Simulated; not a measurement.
# Density of states of PbIF monolayer

PbIF monolayer; a = 4.237 Å in the plane. Calculated with the r²SCAN functional (a plane-wave cutoff of 500 eV and 6 × 6 × 1 k-points). The curves are smoothed (Gaussian, σ = 0.19 eV). Zero is the top of the valence band.

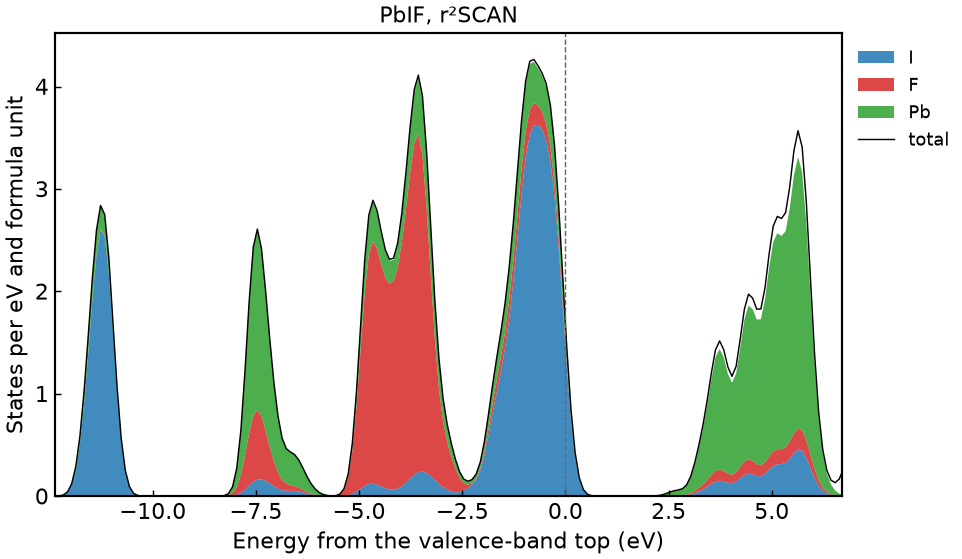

The uppermost 1 eV of the filled states is mainly I 5p (85 %). A gap of 2.7 eV follows; the lowest empty states (up to 1.5 eV above the edge) are mostly Pb 6p (77 %). The filled states in the plot form three groups, at least 1.1 eV from each other: 12 electrons per formula unit between −5.1 and 0.0 eV (I 5p and F 2p lead), 2 electrons per formula unit between −7.8 and −6.2 eV (Pb 6s leads) and 2 electrons per formula unit between −11.8 and −10.9 eV (I 5s leads). The highest peak of filled states in the plot, at about −0.8 eV, is mostly I 5p (85 %).

r²SCAN as a rule gives too small a gap. Spin–orbit coupling is left out. It splits the 6p states of Pb by over 1 eV, which narrows such gaps, often by several tenths of an eV.

The run (SCF, states at listed k-points, fields at the nuclei and DOS, r2SCAN, PbIF, 6 atoms, k-mesh 6×6×1, cutoff 500 eV) took 34 s on 4 threads of Arm Neoverse V1, shared host.
